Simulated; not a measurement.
# The substitutional impurity Sr_Mg in MgF2 (P4_2/mnm) at charge −1, part 2 of 2

How does the lattice of MgF2 (P4_2/mnm) respond to Sr_Mg at charge −1, and which states lie at the filling edge? The model is a cell of 72 host atoms with 1 Mg taken out and 1 Sr put in.

Plane-wave PAW DFT, PBEsol; relaxation and single points of a defect supercell at fixed charge in a uniform background.

So far: Starting point; Geometry, PBEsol.

**2. Geometry, PBEsol (continued)**

Level of this step: plane-wave PAW DFT, PBEsol; relaxation of all atoms of a defect supercell at fixed charge in a uniform background; PAW set soft_1.

Step by step:

| step | energy less that of the first step (eV) | largest force component (eV/Å) |
| --- | --- | --- |
| 1 | 0.0000 | 5.8137 |
| 2 | -4.1410 | 1.8570 |
| 3 | -5.1766 | 0.1981 |
| 4 | -5.2137 | 0.0432 |
| 5 | -5.2141 | 0.0014 |

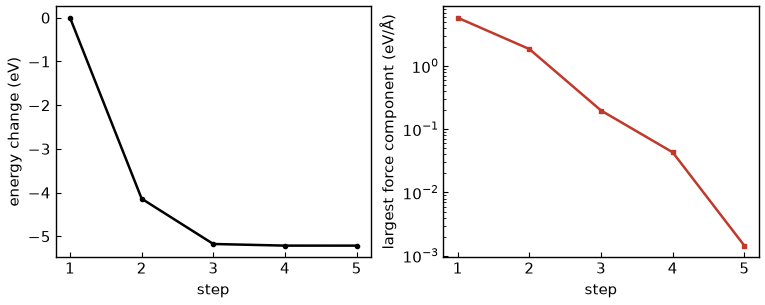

Energy and largest force along the relaxation.

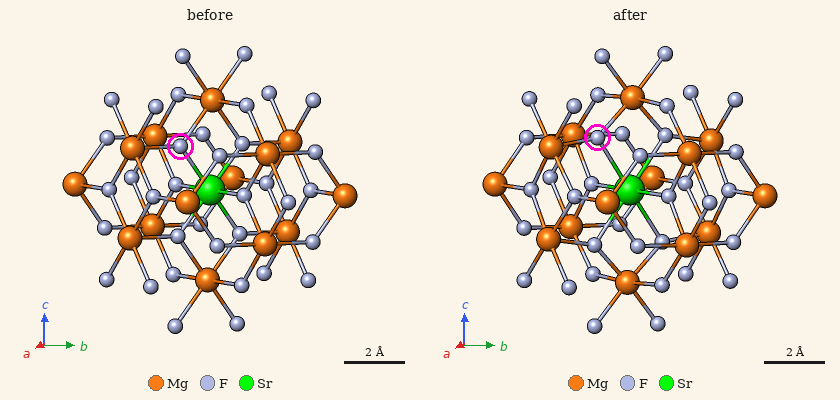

Before and after: the atoms that start within 5 Å of the centre. F54, which moves most, is ringed if it is among them.

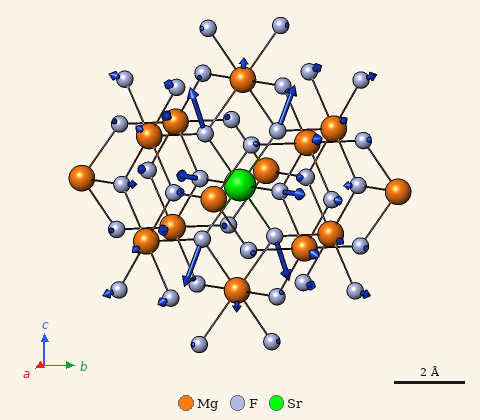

Displacements in the relaxation from the typed sites near the centre, exaggerated, the mean shift taken out; the longest in the cell stands for 0.32 Å.

The atoms that moved most (Å, from the sites as typed, ahead of the random displacement, the mean shift of all atoms taken out):

```
atom      dx      dy      dz  length
 F54   0.092  -0.089   0.295   0.321
 F48   0.090  -0.091  -0.295   0.321
 F28  -0.086   0.083  -0.282   0.306
 F34  -0.084   0.085   0.282   0.306
 F71   0.175   0.184   0.001   0.254
 F15  -0.184  -0.175  -0.001   0.254
Mg67   0.074   0.077   0.030   0.110
 Mg7  -0.076  -0.074  -0.030   0.110
```

The largest force component ends at 0.0014 eV/Å, within the tolerance of 0.02 eV/Å. The energy fell by 5.21 eV, counted from the randomly displaced start.

Neighbours of Sr68 at the end:

| atom | distance (Å) |
| --- | --- |
| F15 | 2.245 |
| F71 | 2.245 |
| F48 | 2.302 |
| F54 | 2.302 |
| F34 | 2.307 |
| F28 | 2.307 |
| Mg56 | 3.147 |
| Mg62 | 3.147 |

**3. Single point on the relaxed structure**

The relaxed structure is kept and the sampling changed to a 2×2×2 shifted mesh. This run also reports how far each state near the gap is spread, and the spin density at the nuclei.

The sampling is now a 2×2×2 shifted mesh.

Input file qm1_M1.point/input.yaml:

```yaml
crystal:
  checkpoint: "../qm1_M1.relax.run"
  host: checkpoint
total_charge: -1
basis:
  ecutwfc: 420
  xc_grid: 2
hamiltonian:
  xc: pbesol
  pseudopotentials: { kind: paw, paw: { folder: soft_1 }, xc_functional: pbe }
kpoints:
  mp_grid: { grid: [2, 2, 2], shift: [0.5, 0.5, 0.5] }
magnetization:
  spin_polarized: true
  initial_magnetization: 1
  spin_locking: { lock_magnetization: hard }
scf:
  occupations: { method: fermi_dirac, width: 0.01 }
  max_iter: 60
output:
  forces: true
  eigenvalues: true
  charged_corrections:
    epsilon: [2.03, 2.03, 2.06]
    static_epsilon: [5.73, 5.73, 4.84]
    defect_position: [0.5, 0.5, 0.666667]
  eigenstates: { localisation: true }
  populations: true
  efg: {}
  band_densities: [{ bands: [v1, v1] }, { bands: [c1, c1] }]
  write_density: true
  write_potential: true
  volumetric_format: npy
checkpoint:
  read: "../qm1_M1.relax.run"
  write: "../qm1_M1.point.run"
  compress: false
  write_wavefunctions: false
  write_every: 100000
```

Command:

```bash
dft run input.yaml --threads 4 --pin off --max-ram 7536MiB --backend cpu --events-out ev --progress --plain --runs-dir out
```

Numbers of over 12 decimals in the logs are rounded to 6 here.

Output:

```text
[...]
crystal.checkpoint: the structure is that of <dir>, a `relax` run, at its step 5: its result, under pbesol at a charge of -1 e; 72 atoms read, 0 with a starting moment; crystal.structure_sha256 for this input is
Sr: output.efg is read without spin–orbit coupling, which moves field gradients at and beside such atoms by some per cent and up to a factor of two; PAW files take it under magnetization.noncollinear and magnetization.spin_orbit
[...]
Crystal: 72 atoms, lattice volume = 791.292 Å³
Basis set: ecut = 420 eV, 15483 PW (Γ), exchange–correlation on 128×128×128 points (8 copies of the dense FFT grid, shifted against one another)
Bands: 361, of which v1, the nominal top of the filled ones, is band 289 counted from 1 (288 counted from 0)
Symmetry: 1 space group operations
[...]
k-points: 4 of 8 (time reversal used)
[...]
Starting moments: Σ|m| = 1 μB on 72 of 72 sites; this step starts from the density that it was given
[...]
iter 1 solved again at ethr=6.28e-7 eV; its pass at ethr=3.10e-3 eV (dr2=3.63e-3 eV) is discarded
[...]
SCF iter   5: F=-86000.776536 eV  HF=-86000.776536 eV  |F-HF|=1.02e-10  |Δ(HF+E_count)|=   1.49e-7  Δρ=1.11e-6 (↑1.11e-6 ↓1.08e-6)  dr2=3.11e-8  dr2_m=4.76e-10  M=1.000 μB ∫|m|=1.014 μB  ethr=1.73e-11  ⟨swp⟩=14.5  Hψ=21891  notcnv=0
SCF 1 converged in 5 iterations: F = -86000.776536 eV  dr2 = 3.11e-8
[...]
SCF converged after 5 iterations
Magnetization: 1.0000 μB (289.0000 up, 288.0000 down)
Absolute magnetization: 1.0147 μB (∫|ρ↑−ρ↓|, with the PAW one-centre terms)
[...]
Per-site moments (μB) at R_I (Å): [(0.00350069, 0.819066), (0.00346047, 0.812254), (0.00232245, 0.821031), [... 69 left out ...]
Free energy (F): -86000.776536 eV
[...]
Internal energy: -86000.776536 eV  (E = F + TS)
E sigma→0 (E₀):  -86000.776536 eV
Fermi energy:    9.934866 (↑ 10.497996, ↓ 6.169032) eV
[...]
--- Forces (eV/Å), atoms counted from 1 ---
  atom   1  Mg    -0.00021172     0.00007744    -0.00163592
  atom   2  Mg     0.00016496     0.00017391     0.00156949
  [... 12 atoms left out ...]
  atom  15  F     -0.00097533    -0.00146566     0.00259772
  [... 12 atoms left out ...]
  atom  28  F      0.00109460     0.00159125     0.00599886
  [... 5 atoms left out ...]
  atom  34  F     -0.00156111    -0.00042060    -0.00644230
  [... 13 atoms left out ...]
  atom  48  F      0.00164681     0.00028013     0.00628586
  [... 4 atoms left out ...]
  atom  53  F      0.00052117     0.00186296    -0.00108854
  atom  54  F     -0.00119482    -0.00184711    -0.00669730
  [... 1 atom left out ...]
  atom  56  Mg     0.00007907     0.00012611     0.00285929
  [... 5 atoms left out ...]
  atom  62  Mg     0.00064485     0.00055992    -0.00266966
  [... 5 atoms left out ...]
  atom  68  Sr     0.00069019    -0.00031291     0.00024897
  [... 2 atoms left out ...]
  atom  71  F      0.00068070     0.00126971    -0.00268318
  [... 1 atom left out ...]
  max |Σ_I F_I| component: 3.65e-6 eV/Å
--- PAW observables at the nuclei: V_zz in 10²¹ V/m², potentials from the cell's mean, atoms counted from 1 ---
  [... 28 lines on atoms farther from the defect left out ...]
  atom  15  F  V_zz =    +3.975444   η = 0.4857   by run symmetry: allowed
            electrostatic potential = -735.989497 V   contact ρ = 3115.258837 e/Å³   contact ρ_s (e/Å³): all electrons +0.385216, valence +0.398126
  [... 24 lines on atoms farther from the defect left out ...]
  atom  28  F  V_zz =    +5.193272   η = 0.3247   by run symmetry: allowed
[...]
atom  34  F  V_zz =    +5.193605   η = 0.3246   by run symmetry: allowed
[...]
atom  48  F  V_zz =    +5.229767   η = 0.2985   by run symmetry: allowed
[...]
atom  53  F  V_zz =    -4.304466   η = 0.3067   by run symmetry: allowed
[...]
atom  54  F  V_zz =    +5.229645   η = 0.2985   by run symmetry: allowed
[...]
atom  56  Mg V_zz =    +0.671459   η = 0.7209   by run symmetry: allowed
[...]
atom  62  Mg V_zz =    +0.671145   η = 0.7204   by run symmetry: allowed
[...]
atom  68  Sr V_zz =    +7.242322   η = 0.1615   by run symmetry: allowed
[...]
atom  71  F  V_zz =    +3.975441   η = 0.4857   by run symmetry: allowed
[...]
F Makov-Payne    = n/a  (the rows are of the electrons' constant alone; dft place-levels tells what screens the charge)
[...]
--- Band table (eV; the first three rows and the last of 8) ---
[...]
[... further k-points left out ...]
--- Löwdin populations: 72 sites ---
  site symbol       q [e]    m [muB]
     0     Mg      8.3749     0.0299
     1     Mg      8.3738     0.0295
  [... 12 atoms left out ...]
    14      F      7.7859     0.0044
  [... 12 atoms left out ...]
    27      F      7.7838     0.0041
  [... 5 atoms left out ...]
    33      F      7.7838     0.0041
  [... 13 atoms left out ...]
    47      F      7.7838     0.0042
  [... 4 atoms left out ...]
    52      F      7.7774     0.0050
    53      F      7.7838     0.0042
  [... 1 atom left out ...]
    55     Mg      8.3693     0.0221
  [... 5 atoms left out ...]
    61     Mg      8.3694     0.0221
  [... 5 atoms left out ...]
    67     Sr      8.2758     0.0545
  [... 2 atoms left out ...]
    70      F      7.7859     0.0044
  [... 1 atom left out ...]
  spilling = 0.004543 (of n_electrons = 577.000000)
--- Band densities, each state counted as filled ---
  window                                       electrons  max residual (eV)  cut levels
  bands: [v1, v1]                    1.000000 + 1.000000             2.2e-4           0
  bands: [c1, c1]                    1.000000 + 1.000000             2.8e-4           0
```

Run time: 3.3 min. Hardware: 4 threads of Arm Neoverse V1, shared host; peak memory 5.3 GiB.

The column dr2 measures how far the density is from self-consistency, as an energy; F and HF (Harris–Foulkes) agree once it is small.

Under PBEsol at a 2×2×2 shifted mesh the largest force component on this structure is 0.01 eV/Å.

States next to the filling edge at the first k-point, on the run's own zero (eigenstates.tsv). The participation number counts the atoms that a state is spread over, of 72; bands count from 0.

```
spin  band  energy (eV)  occupation  participation  largest share on  share
down   282        2.119        1.00           21.7               F41   0.08
down   283        2.121        1.00           19.6               F45   0.09
down   284        2.136        1.00           20.7               F59   0.11
down   285        2.167        1.00           28.5                F3   0.06
down   286        2.201        1.00           22.6               F39   0.08
down   287        2.369        1.00           39.4                F6   0.04
down   288        9.970        0.00           69.6               F51   0.02
down   289       11.175        0.00           53.6               F51   0.03
down   290       11.223        0.00           53.3                F3   0.04
down   291       11.283        0.00           58.2              Sr68   0.03
down   292       12.118        0.00           25.1              Sr68   0.16
  up   283        2.114        1.00           19.5               F45   0.09
  up   284        2.129        1.00           20.8               F59   0.11
  up   285        2.159        1.00           28.3                F3   0.06
  up   286        2.193        1.00           22.6               F39   0.08
  up   287        2.362        1.00           39.4                F6   0.04
  up   288        9.897        1.00           69.4               F51   0.02
  up   289       11.104        0.00           53.4               F51   0.03
  up   290       11.155        0.00           53.4                F3   0.04
  up   291       11.214        0.00           58.2              Sr68   0.03
  up   292       12.047        0.00           25.2              Sr68   0.16
  up   293       12.161        0.00           44.1              Sr68   0.09
```

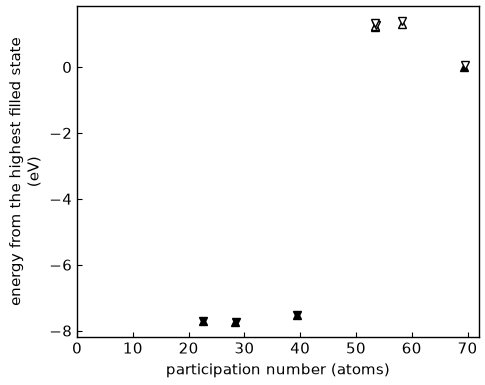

States next to the filling edge at the first k-point: energy against spread. Filled marks are occupied, open marks empty; triangles up and down are the spins.

Under PBEsol at the first k-point of a 2×2×2 shifted mesh, the highest filled state is spin up, spread over 69 of 72 atoms, and the lowest empty one, 0.07 eV above it, is spin down, spread over 70 of 72 atoms.

Valence electrons by atom (Löwdin), nearest atoms first, with the excess over far atoms of the same element, which can also hold differences between inequivalent host sites (the log counts sites from 0):

```
atom  distance from the centre (Å)  electrons  excess
Sr68                          0.02      8.276       -
 F15                          2.24      7.786   0.005
 F71                          2.25      7.786   0.005
 F28                          2.29      7.784   0.003
 F34                          2.30      7.784   0.003
 F48                          2.31      7.784   0.003
 F54                          2.32      7.784   0.003
Mg62                          3.14      8.369  -0.005
```

The atoms' spheres hold 0.20 of the 1 μB, none over 0.01 μB.

Contact couplings A = (2/3) μ0 ge μB gN μN ρs / (2S h), for each element's most abundant magnetic isotope:

| atom | isotope | distance from the centre (Å) | contact spin density (e/Å³) | A (MHz) |
| --- | --- | --- | --- | --- |
| F53 | 19F | 3.46 | 0.623 | 388.4 |
| F51 | 19F | 3.46 | 0.622 | 388.1 |
| F33 | 19F | 3.46 | 0.613 | 382.1 |
| F35 | 19F | 3.46 | 0.612 | 381.9 |
| F46 | 19F | 5.51 | 0.546 | 340.5 |
| F52 | 19F | 5.51 | 0.546 | 340.4 |
| F30 | 19F | 5.50 | 0.542 | 337.7 |
| F36 | 19F | 5.50 | 0.542 | 337.7 |
| F10 | 19F | 4.16 | 0.526 | 327.7 |
| F16 | 19F | 4.16 | 0.526 | 327.7 |

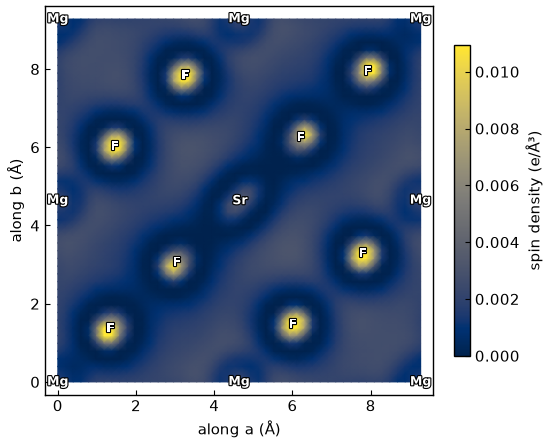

Spin density in the ab plane at fractional z = 0.667, through the centre, with atoms of Mg and F and Sr within 0.45 Å of it.

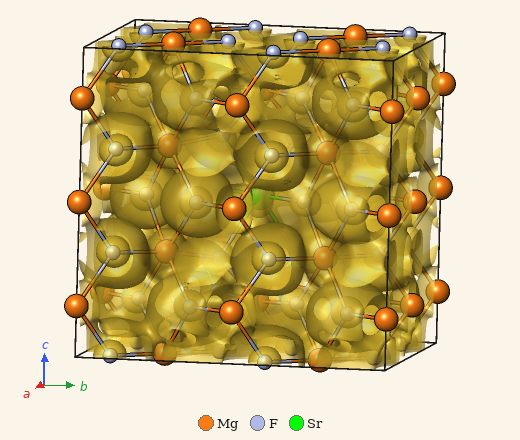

Surface of spin density = 0.0013 e/Å³, which holds about 70 % of the integral of its size.

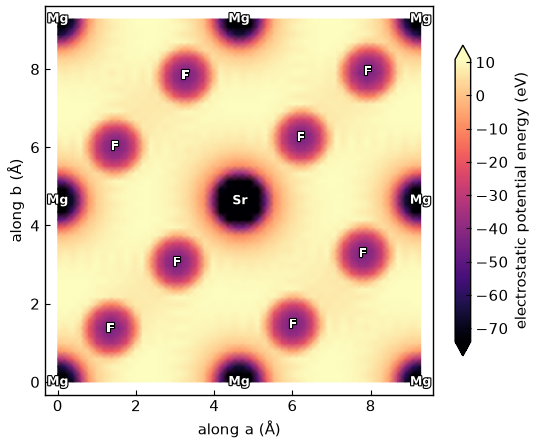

Electrostatic potential energy in the ab plane at fractional z = 0.667, through the centre, with atoms of Mg and F and Sr within 0.45 Å of it. With pseudopotentials it is smooth inside the atoms' cores, unlike the true potential.

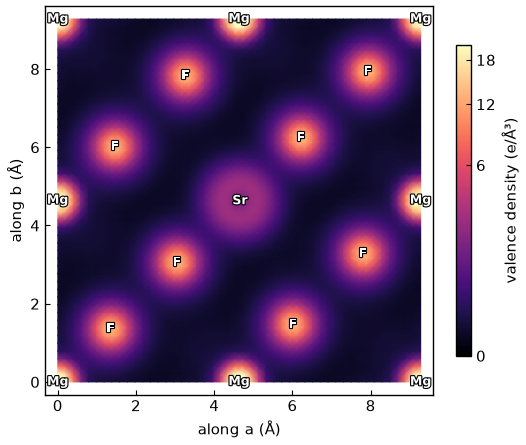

Valence density in the ab plane at fractional z = 0.667, through the centre, with atoms of Mg and F and Sr within 0.45 Å of it. It is the smooth field of the valence electrons, not physical close to the nuclei. The colour scale is stretched toward low values.

From the caveats of place-levels on the PBEsol run of this state at a 2×2×2 shifted mesh, each cut to its opening words:

- charge −1 (1 μB): it parts from the run at its places by a charge that spreads by about 3.9 Å along one vector (1.6 Å or more is wide), by its potential at epsilon [2.03, 2.03, [...]
- charge −1 (1 μB): a band-filling correction moves a carrier to the host's band edge, which changes its energy by -0.830 eV
- charge −1 (1 μB): its displacements don't fall off away from the defect: farther atoms stand 0.017 Å off the host's places
- charge −1 (1 μB): flagged: stability check not made

**4. Results**

```yaml
charge: −1
total_moment: 1.00 μB, locked in the input
energy_gained_in_the_first_finished_relaxation_of_this_state_as_set_up: 5.21 eV, from the randomly displaced start
largest_displacement_from_the_ideal_sites: 0.32 Å
neighbours_of_sr68: F 2.25, F 2.25, F 2.30, F 2.30, F 2.31, F 2.31 Å
move_of_sr68_off_its_site: 0.02 Å
highest_filled_state_at_the_first_k_point: spin up, spread over 69 of 72 atoms
lowest_empty_state_at_the_first_k_point: 0.07 eV above it, spin down, spread over 70 of 72 atoms
```

**Reading.** At charge −1 the cell relaxes by 5.21 eV from its start (a figure that depends in part on that start) in its first finished relaxation; after the last one (PBEsol) atoms stand up to 0.32 Å from the ideal sites; at the first k-point the highest filled state is spread over 69 of 72 atoms and the lowest empty one lies 0.07 eV above it. place-levels (PBEsol) holds charge −1 at 1 μB, and puts (0/−1) at 6.94 eV (with band filling) above the valence top, with a gap of 6.89 eV. The energy fell by 5.214 eV from the randomly displaced start; against the sites as typed, F54 ends farthest off, by 0.32 Å, once the mean shift is taken out. Against a neutral run at the same places, place-levels reads the difference in charge as wide (3.93 Å where it is widest against the cell, wide from 1.61 Å); the carrier so read can be that of either run. Under PBEsol at a 2×2×2 shifted mesh, the place-levels run that reads this state adds a band-filling term of -0.83 eV, which it does where it finds carriers beyond a band edge of the host. Under PBEsol the spin or a carrier reads as spread out; as far as it is, those hyperfine couplings shrink as the cell grows and aren't those of a centre alone. Limits: PBEsol makes the gap too small and tends to spread out bound carriers.

[Logs are printed without paths, hosts, clocks, repeated set-up lines and the standing remarks that a program may print on its own settings, such as how far it seeks lower states.]

[Hosts, paths, dates, database ids (printed as entryN), source tags and the programs' standing remarks are cut or masked in the printed files.]

[A defect's name tells the site on which it was built; relaxed atoms can leave that site.]

[For some hosts the program warned that the k-mesh of the response run may be too coarse for force constants and the static dielectric constant; such warnings are not shown here.]
